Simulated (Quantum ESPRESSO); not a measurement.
The system is GaN, space group F-43m.

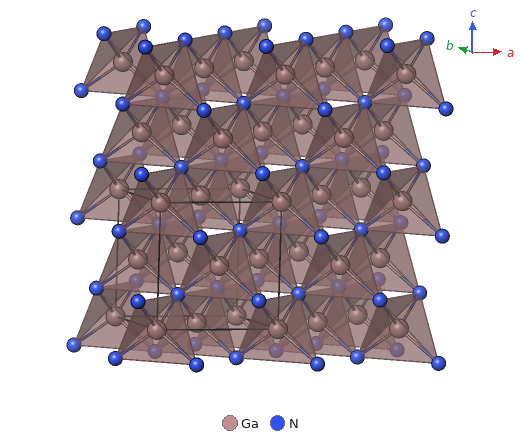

The structure (gallium pink, nitrogen blue). 2×1×2 conventional cells are drawn. Some periodic images of atoms are drawn too.

```
Ga N
1.0
    -2.22641    0.00000    2.22641
     0.00000    2.22641    2.22641
    -2.22641    2.22641    0.00000
Ga N
1 1
Direct
  0.00000 0.00000 0.00000
  0.75000 0.75000 0.75000
```

Computed with Quantum ESPRESSO 7.5: DFT LDA, scalar-relativistic, plane waves, PseudoDojo norm-conserving pseudopotentials. Settings: cutoff 92 Ry, 12×12×12 k-mesh, fixed occupations, acoustic sum rule “simple”.

Unit eigenvectors of the mass-weighted matrix after the sum rule; no LO-TO term.

**Question.** Predict the vibrational modes at Γ.

2 atoms give 6 modes, of which three are translations at zero and 3 are optical. In the optical mode the centre of mass rests, so N takes the share M(Ga)/(M(N) + M(Ga)) = 83 % of the kinetic energy. The highest mode in this list at Γ lies at 553.9 cm⁻¹.

The modes at Γ (shares of kinetic energy by element, %):

```csv
mode,frequency (cm⁻¹),symmetry,Ga %,N %
1,0.0,acoustic,83,17
2,0.0,acoustic,83,17
3,0.0,acoustic,83,17
4,553.9,T2,17,83
5,553.9,T2,17,83
6,553.9,T2,17,83
```

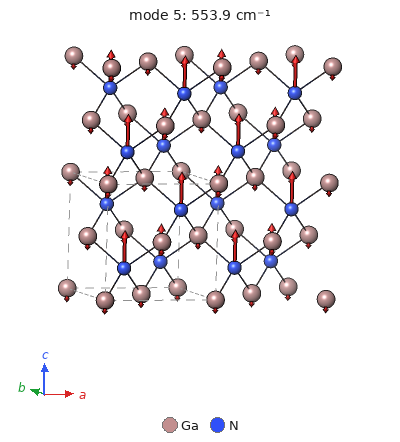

Displacement patterns of mode 5 at Γ; arrows are exaggerated. Bonds to atoms that aren't drawn are left out. 2×1×2 conventional cells are drawn.

Wall times in the study that this comes from, which may hold more runs than are used here (LDA, GaN, 2 atoms, k-mesh 12×12×12, cutoff 92 Ry), on shared hosts:

| program | run | hardware | wall time |
| --- | --- | --- | --- |
| Quantum ESPRESSO's pw.x | SCF | 4 MPI ranks of Intel Xeon Platinum 8375C at 2.90GHz (Ice Lake) | 14 s |
| Quantum ESPRESSO's ph.x | phonons by linear response | 4 MPI ranks of Intel Xeon Platinum 8375C at 2.90GHz (Ice Lake) | 3.5 min |
| Quantum ESPRESSO's dynmat.x | zone-centre modes, IR and Raman | 1 thread of Intel Xeon Platinum 8375C at 2.90GHz (Ice Lake) | 0.57 s |

Each time is that of one step. Some steps read the files of earlier runs, which need not all be listed here.

[Host names and launcher messages were left out of these logs when they were recorded.]

[Logs are printed without paths, hosts, clocks, repeated set-up lines and the standing remarks that a program may print on its own settings, such as how far it seeks lower states.]

[Hosts, paths, dates, database ids (printed as entryN), source tags and the programs' standing remarks are cut or masked in the printed files.]
